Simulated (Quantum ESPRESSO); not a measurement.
The system is BN, space group R3m.

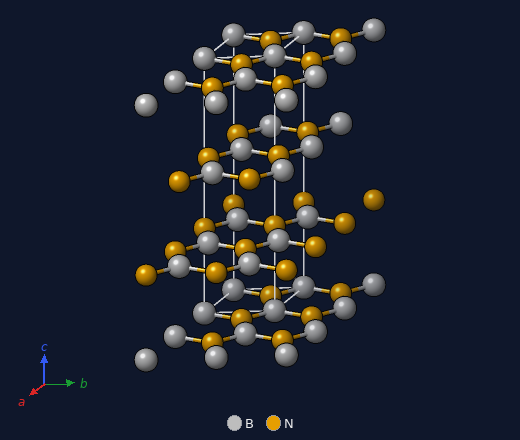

The structure (boron light grey, nitrogen orange). Bonds to atoms that aren't drawn are left out. 3×2×1 conventional cells are drawn. Some periodic images of atoms are drawn too.

```
B N
1.0
     1.24436    0.71843    3.22145
    -1.24436    0.71843    3.22145
     0.00000   -1.43686    3.22145
B N
1 1
Cartesian
  0.0000 0.0000 0.0025
  0.0000 0.0000 6.4491
```

Computed with Quantum ESPRESSO 7.5: DFT LDA, scalar-relativistic, plane waves, PseudoDojo norm-conserving pseudopotentials. Run with cutoff 84 Ry, 9×9×9 k-mesh, fixed occupations, response threshold 1.00e-16, field response on, q point (0, 0, 0). Semilocal functionals usually give gaps that are too small, and light masses that are too light along with them.

**Question.** What does the calculation give for the Born charge (rows field, columns displacement), before the sum rule?

Neutrality makes the Born charges add up to zero. The most electronegative element, N, alone carries negative charge. Mean Born charge (rows field, columns displacement), before the sum rule: B1 2.04, N2 -2.04 e.

Born charge (rows field, columns displacement), before the sum rule (e), principal values of the symmetric part by kind of site:

```tsv
atom	atoms with these values	low	middle	high	mean
B1	1	0.77	2.68	2.68	2.04
N2	1	-2.68	-2.68	-0.77	-2.04
```

In full for N2:

```
-2.68  0.00  0.00
 0.00 -2.68  0.00
 0.00  0.00 -0.77
```

Measured cost of this study's runs, whether or not they are used above (LDA, BN, 2 atoms, cutoff 84 Ry), on shared hosts:

| program | run | k-mesh | dense mesh | hardware | runs | wall time |
| --- | --- | --- | --- | --- | --- | --- |
| Quantum ESPRESSO's pw.x | SCF | 9×9×9 | – | 4 MPI ranks of Arm Neoverse V1 | 2 | 9 to 9.2 s each |
| Quantum ESPRESSO's pw.x | cell relaxation | 9×9×9 | – | 4 MPI ranks of Arm Neoverse V1 | 1 | 91 s |
| Quantum ESPRESSO's pw.x | states at fixed density | 12×12×12 | 12×12×12 | 4 MPI ranks of Arm Neoverse V1 | 1 | 13 s |
| Quantum ESPRESSO's pw.x | bands at fixed density | – | – | 4 MPI ranks of Arm Neoverse V1 | 10 | 1.4 to 8 s each |
| Quantum ESPRESSO's pw.x | relaxation of atoms | 9×9×9 | – | 4 MPI ranks of Arm Neoverse V1 | 6 | 7.4 to 36 s each |
| Quantum ESPRESSO's ph.x | phonons by linear response | 9×9×9 | – | 4 MPI ranks of Arm Neoverse V1 | 1 | 85 s |
| Quantum ESPRESSO's dynmat.x | zone-centre modes, IR and Raman | 9×9×9 | – | 1 thread of Arm Neoverse V1 | 3 | 0.45 s each |

Each time is that of one step. Some steps read the files of earlier runs, which need not all be listed here.

[Launcher and loader lines and one remark on files are left out of these logs.]

[Logs are printed without paths, hosts, clocks, repeated set-up lines and the standing remarks that a program may print on its own settings, such as how far it seeks lower states.]

[Hosts, paths, dates, database ids (printed as entryN), source tags and the programs' standing remarks are cut or masked in the printed files.]
